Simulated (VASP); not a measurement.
# LaC2: structure and properties in VASP, part 3 of 6

Wanted: the relaxed cell of LaC2 and its properties. The start is a cell from a database of measured crystal structures.

VASP 6.6.1; r2SCAN with rVV10; plane waves and PAW (La, C).

Still holding for the runs below: This run has no spin polarisation. Its electron count is odd, so without a moment it is a metal by construction. The k-mesh is coarse for a metal.

So far. Step 2 (Full relaxation (r2SCAN + rVV10)): It ends with a largest force of 0.002 eV/Å and a pressure of 0.01 GPa. The volume lies -0.1 % from that of the database's start, which holds the thermal and zero-point expansion of its experiment. Step 3 (Single point with fields (r2SCAN + rVV10)): In this run the pressure is 0.00 GPa, small enough to go on.

## (4) Band structure (r2SCAN + rVV10)

The mesh alone shows little of the dispersion and can miss band extrema, so KPOINTS_OPT adds a path through the symmetry points after the self-consistent cycle.

Input file INCAR:

```
SYSTEM = LaC2
PREC = Accurate
ENCUT = 520
EDIFF = 1E-06
NELM = 100
ISMEAR = 0
SIGMA = 0.05
LREAL = .FALSE.
ALGO = Normal
METAGGA = R2SCAN
LUSE_VDW = .TRUE.
IVDW_NL = 2
BPARAM = 11.95
CPARAM = 0.0093
LASPH = .TRUE.
NBANDS = 22
LORBIT = 11
LWAVE = .FALSE.
LCHARG = .FALSE.
KPAR = 2
```

Input file POSCAR:

```
LaC2
1.0
   -1.9661423123      1.9661423123      3.2842433333
    1.9661423123     -1.9661423123      3.2842433333
    1.9661423123      1.9661423123     -3.2842433333
La C
1 2
Direct
    0.0000000000      0.0000000000      0.0000000000
    0.4017310197      0.4017310197      0.0000000000
    0.5982689803      0.5982689803      0.0000000000
```

Input file KPOINTS:

```
Automatic mesh
0
Gamma
7 7 7
0 0 0
```

Input file KPOINTS_OPT:

```
Line mode
16
Line-mode
Reciprocal
  0.00000000   0.00000000   0.00000000 GAMMA
  0.00000000   0.00000000   0.50000000 X

  0.00000000   0.00000000   0.50000000 X
 -0.17919639   0.17919639   0.50000000 Y

 -0.17919639   0.17919639   0.50000000 Y
 -0.33959819   0.33959819   0.33959819 S

 -0.33959819   0.33959819   0.33959819 S
  0.00000000   0.00000000   0.00000000 GAMMA

  0.00000000   0.00000000   0.00000000 GAMMA
  0.50000000   0.50000000  -0.50000000 Z

  0.50000000   0.50000000  -0.50000000 Z
  0.33959819   0.66040181  -0.33959819 S1

  0.33959819   0.66040181  -0.33959819 S1
  0.00000000   0.50000000   0.00000000 N

  0.00000000   0.50000000   0.00000000 N
  0.25000000   0.25000000   0.25000000 P

  0.25000000   0.25000000   0.25000000 P
  0.50000000   0.50000000  -0.17919639 Y1

  0.50000000   0.50000000  -0.17919639 Y1
  0.50000000   0.50000000  -0.50000000 Z

  0.00000000   0.00000000   0.50000000 X
  0.25000000   0.25000000   0.25000000 P
```

Potentials, in the order of the species: La and C (PBE family, release 64).

Launch:

```bash
> mpirun -np 2 vasp_std
```

The log of the run:

```text
[banner, memory and clock lines left out]
running    2 mpi-ranks, on    1 nodes
 distrk:  each k-point on    1 cores,    2 groups
 distr:  one band on    1 cores,    1 groups

 POSCAR found type information on POSCAR LaC
 POSCAR found :  2 types and       3 ions
 [... a notice as in an earlier step ...]

 [... a notice as in an earlier step ...]

 LDA part: xc-table for (None), standard interpolation
 POSCAR, INCAR and KPOINTS ok, starting setup
 FFT: planning ... GRIDC
 FFT: planning ... GRID_SOFT
 FFT: planning ... GRID
 WAVECAR not read
 entering main loop
       N       E                     dE             d eps       ncg     rms          rms(c)
Total rVV10 correction in eV:      0.2768346    19.4986125
Total rVV10 correction in eV:      0.2768346    19.4986125
DAV:   1     0.110553460398E+03    0.11055E+03   -0.71662E+03  2010   0.117E+03
DAV:   2    -0.374889600194E+02   -0.14804E+03   -0.12387E+03  1950   0.214E+02
DAV:   3    -0.560413598820E+02   -0.18552E+02   -0.17801E+02  2340   0.868E+01
DAV:   4    -0.574963537121E+02   -0.14550E+01   -0.14493E+01  2822   0.219E+01
DAV:   5    -0.575222018675E+02   -0.25848E-01   -0.25821E-01  2588   0.230E+00    0.784E+00
Total rVV10 correction in eV:      0.3036791    19.4986126
Total rVV10 correction in eV:      0.3036791    19.4986126
DAV:   6    -0.503154112704E+02    0.72068E+01   -0.49569E+00  2948   0.128E+01    0.419E+00
Total rVV10 correction in eV:      0.3205937    19.4986126
Total rVV10 correction in eV:      0.3205937    19.4986126
DAV:   7    -0.502769290463E+02    0.38482E-01   -0.13039E+00  2870   0.584E+00    0.220E+00
Total rVV10 correction in eV:      0.3258029    19.4986178
Total rVV10 correction in eV:      0.3258029    19.4986178
DAV:   8    -0.503062447602E+02   -0.29316E-01   -0.21562E-01  2972   0.398E+00    0.677E-01
Total rVV10 correction in eV:      0.3297295    19.4986705
Total rVV10 correction in eV:      0.3297295    19.4986705
DAV:   9    -0.502917603469E+02    0.14484E-01   -0.34984E-02  2974   0.129E+00    0.258E-01
Total rVV10 correction in eV:      0.3309439    19.4987627
Total rVV10 correction in eV:      0.3309439    19.4987627
DAV:  10    -0.502911292805E+02    0.63107E-03   -0.12929E-02  2854   0.777E-01    0.110E-01
Total rVV10 correction in eV:      0.3314828    19.4988315
Total rVV10 correction in eV:      0.3314828    19.4988315
DAV:  11    -0.502915620029E+02   -0.43272E-03   -0.69886E-04  2520   0.159E-01    0.589E-02
Total rVV10 correction in eV:      0.3317008    19.4988469
Total rVV10 correction in eV:      0.3317008    19.4988469
DAV:  12    -0.502915988553E+02   -0.36852E-04   -0.88938E-05  3108   0.812E-02    0.258E-02
Total rVV10 correction in eV:      0.3317424    19.4988617
Total rVV10 correction in eV:      0.3317424    19.4988617
DAV:  13    -0.502916224261E+02   -0.23571E-04   -0.10915E-04  2978   0.701E-02    0.766E-03
Total rVV10 correction in eV:      0.3317552    19.4988653
Total rVV10 correction in eV:      0.3317552    19.4988653
DAV:  14    -0.502916296394E+02   -0.72133E-05   -0.14395E-05  2886   0.204E-02    0.669E-03
Total rVV10 correction in eV:      0.3317619    19.4988726
Total rVV10 correction in eV:      0.3317619    19.4988726
DAV:  15    -0.502917406924E+02   -0.11105E-03   -0.33552E-04  2396   0.103E-01    0.167E-02
Total rVV10 correction in eV:      0.3317344    19.4988649
Total rVV10 correction in eV:      0.3317344    19.4988649
DAV:  16    -0.502916235926E+02    0.11710E-03   -0.30385E-04  2296   0.111E-01    0.930E-03
Total rVV10 correction in eV:      0.3317345    19.4988639
Total rVV10 correction in eV:      0.3317345    19.4988639
DAV:  17    -0.502916254664E+02   -0.18738E-05   -0.37340E-05  2848   0.226E-02    0.574E-03
Total rVV10 correction in eV:      0.3317384    19.4988622
Total rVV10 correction in eV:      0.3317384    19.4988622
DAV:  18    -0.502916218585E+02    0.36080E-05   -0.16604E-06  2030   0.686E-03    0.594E-03
Total rVV10 correction in eV:      0.3317315    19.4988582
Total rVV10 correction in eV:      0.3317315    19.4988582
DAV:  19    -0.502916135501E+02    0.83084E-05   -0.32490E-06  2046   0.839E-03    0.721E-03
Total rVV10 correction in eV:      0.3317250    19.4988544
Total rVV10 correction in eV:      0.3317250    19.4988544
DAV:  20    -0.502916057905E+02    0.77596E-05   -0.19605E-06  1888   0.718E-03    0.893E-03
Total rVV10 correction in eV:      0.3317315    19.4988583
Total rVV10 correction in eV:      0.3317315    19.4988583
DAV:  21    -0.502916138248E+02   -0.80343E-05   -0.15518E-06  1718   0.695E-03    0.691E-03
Total rVV10 correction in eV:      0.3317438    19.4988663
Total rVV10 correction in eV:      0.3317438    19.4988663
DAV:  22    -0.502916313110E+02   -0.17486E-04   -0.20980E-05  2100   0.230E-02    0.508E-03
Total rVV10 correction in eV:      0.3317572    19.4988743
Total rVV10 correction in eV:      0.3317572    19.4988743
DAV:  23    -0.502917119978E+02   -0.80687E-04   -0.77134E-06  2400   0.135E-02    0.150E-03
Total rVV10 correction in eV:      0.3317579    19.4988745
Total rVV10 correction in eV:      0.3317579    19.4988745
DAV:  24    -0.502917121294E+02   -0.13158E-06   -0.37054E-07  1230   0.432E-03
Total rVV10 correction in eV:      0.3317595    19.4988759
Total rVV10 correction in eV:      0.3317595    19.4988759
Total rVV10 correction in eV:      0.3317598    19.4988753
Total rVV10 correction in eV:      0.3317598    19.4988753
   1 F= -.50291712E+02 E0= -.50290849E+02  d E =-.172697E-02
 Start KPOINTS_OPT (optional k-point list driver)
k-point batch [1-40\176]
       N       E                     dE             ncg
DAV:   1     0.230759916563E+04   -0.19402E+05     2016
DAV:   2    -0.320731483486E+04   -0.55149E+04     1904
DAV:   3    -0.391799237878E+04   -0.71068E+03     2314
DAV:   4    -0.396829866954E+04   -0.50306E+02     2854
DAV:   5    -0.396919178831E+04   -0.89312E+00     2420
DAV:   6    -0.396924366697E+04   -0.51879E-01     2978
DAV:   7    -0.396924482848E+04   -0.11615E-02     2450
DAV:   8    -0.396924490698E+04   -0.78494E-04     2630
DAV:   9    -0.396924491189E+04   -0.49144E-05     1554
DAV:  10    -0.396924491200E+04   -0.10820E-06     1510
[...]
k-point batch [161-176\176]
       N       E                     dE             ncg
DAV:   1     0.157441252087E+05   -0.99988E+04      792
DAV:   2     0.135908010029E+05   -0.21533E+04      772
DAV:   3     0.133099965886E+05   -0.28080E+03      946
DAV:   4     0.132901587989E+05   -0.19838E+02     1168
DAV:   5     0.132898048803E+05   -0.35392E+00      978
DAV:   6     0.132897872280E+05   -0.17652E-01     1196
DAV:   7     0.132897869917E+05   -0.23632E-03      980
DAV:   8     0.132897869802E+05   -0.11561E-04     1084
DAV:   9     0.132897869800E+05   -0.12746E-06      598
```

Wall time 7.2 min (2 MPI ranks of AMD EPYC 7R43, shared host); peak memory 0.62 GiB.

From OUTCAR (step 4):

```text
The static configuration has the point symmetry D_4h.

 Found     40 irreducible k-points:

   k-points           NKPTS =     40   k-points in BZ     NKDIM =     40   number of bands    NBANDS=     22

   NELECT =      19.0000    total number of electrons

 E-fermi :   7.4789

 k-point     1 :       0.0000    0.0000    0.0000
  band No.  band energies     occupation
    ...
      7       2.3266      2.00000
      8       4.0038      2.00000
      9       4.0038      2.00000
     10       7.3716      1.99761
     11       7.3716      1.99761
     12       8.1415      0.00000
     13       9.7031      0.00000
     14      10.3764      0.00000
     15      10.4164      0.00000
     16      10.4486      0.00000
    ...

 k-point     2 :       0.1429    0.0000   -0.0000
  band No.  band energies     occupation
    ...
      6       1.3024      2.00000
      7       2.9595      2.00000
      8       3.6764      2.00000
      9       3.7044      2.00000
     10       7.4687      1.22812
     11       7.6604      0.00000
     12       8.4543      0.00000
     13       9.9255      0.00000
     14      10.3675      0.00000
     15      10.4134      0.00000
    ...

  Total        0.0063988      0.0063988      0.0011001      0.0000000     -0.0000000      0.0000000
  in kB        0.2018772      0.2018772      0.0347071      0.0000000     -0.0000000      0.0000000
  external PRESSURE =       0.1461538 kB  Pullay stress =       0.0000000 kB

 POSITION                                       TOTAL-FORCE (eV/Angst)
 -----------------------------------------------------------------------------------
      0.00000      0.00000      0.00000         0.000000      0.000000      0.000000
      0.00000      0.00000      2.63876         0.000000      0.000000      0.001094
      0.00000      0.00000      3.92972        -0.000000     -0.000000     -0.001094
 -----------------------------------------------------------------------------------
    total drift:                               -0.000000     -0.000000     -0.000000

  FREE ENERGIE OF THE ION-ELECTRON SYSTEM (eV)
  ---------------------------------------------------
  free  energy   TOTEN  =       -50.2917121294 eV

  energy  without entropy=      -50.2899851596  energy(sigma->0) =      -50.29084864

[... 8 parts as in an earlier step ...]

[... 5 further parts left out ...]
```

Spin-orbit coupling is off here; with elements this heavy it splits and shifts levels by tenths of an eV or more.

This step gave:

```
SCF cycles              : 24
bands                   : 22
energy at zero smearing : -50.2908 eV
pressure                : 0.01462 GPa
```

Electronic bands along the path, in eV, zero at the Fermi level; # counts the bands kept:

```
    point     #2     #3     #4     #5     #6    #7    #8    #9
        Γ  -5.15  -3.48  -3.48  -0.11  -0.11  0.66  2.22  2.90
        X  -3.87  -3.83  -3.36  -2.30   2.52  2.58  2.63  2.79
        Y  -4.59  -3.94  -3.52  -0.69   2.22  2.59  2.68  2.69
        S  -4.94  -4.54  -3.38   1.40   1.78  2.08  2.76  2.80
        Γ  -5.15  -3.48  -3.48  -0.11  -0.11  0.66  2.22  2.90
        Z  -3.68  -3.68  -3.03  -0.61   2.66  2.70  2.73  2.74
       S1  -4.94  -4.54  -3.38   1.40   1.78  2.08  2.76  2.80
        N  -5.25  -4.88  -2.60   1.20   1.72  2.39  2.82  2.85
        P  -3.83  -3.83  -2.55  -0.19  -0.19  2.60  2.60  2.88
       Y1  -4.59  -3.94  -3.52  -0.69   2.22  2.59  2.68  2.69
        Z  -3.68  -3.68  -3.03  -0.61   2.66  2.70  2.73  2.74
jump to X  -3.87  -3.83  -3.36  -2.30   2.52  2.58  2.63  2.79
        P  -3.83  -3.83  -2.55  -0.19  -0.19  2.60  2.60  2.88
```

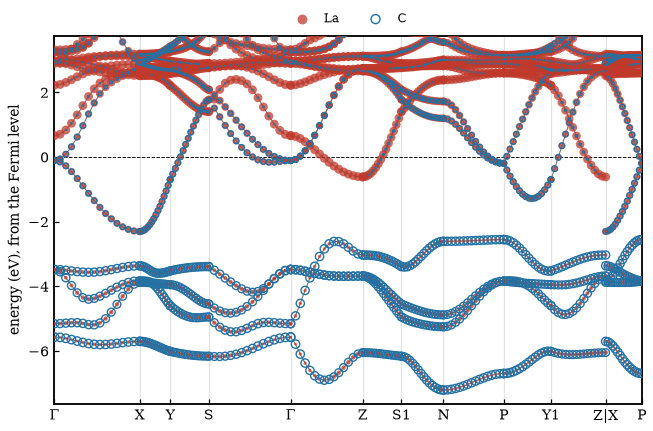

Electronic bands along the path; dots are coloured as in the legend, and their area grows with the weight.

There is no gap at this level.

(Continued in part 4 of 6.)

[Lines on the potential files, build, host, timing and source positions are cut from VASP's logs without a mark.]

[Logs are printed without paths, hosts, clocks, repeated set-up lines and the standing remarks that a program may print on its own settings, such as how far it seeks lower states.]

[Hosts, paths, dates, database ids (printed as entryN), source tags and the programs' standing remarks are cut or masked in the printed files.]

[A measured line is paired with the nearest computed mode of its activity, which favours agreement.]

[In band tables of VASP the shares of atoms and orbitals are scaled to a sum of 1 inside the atoms' spheres.]
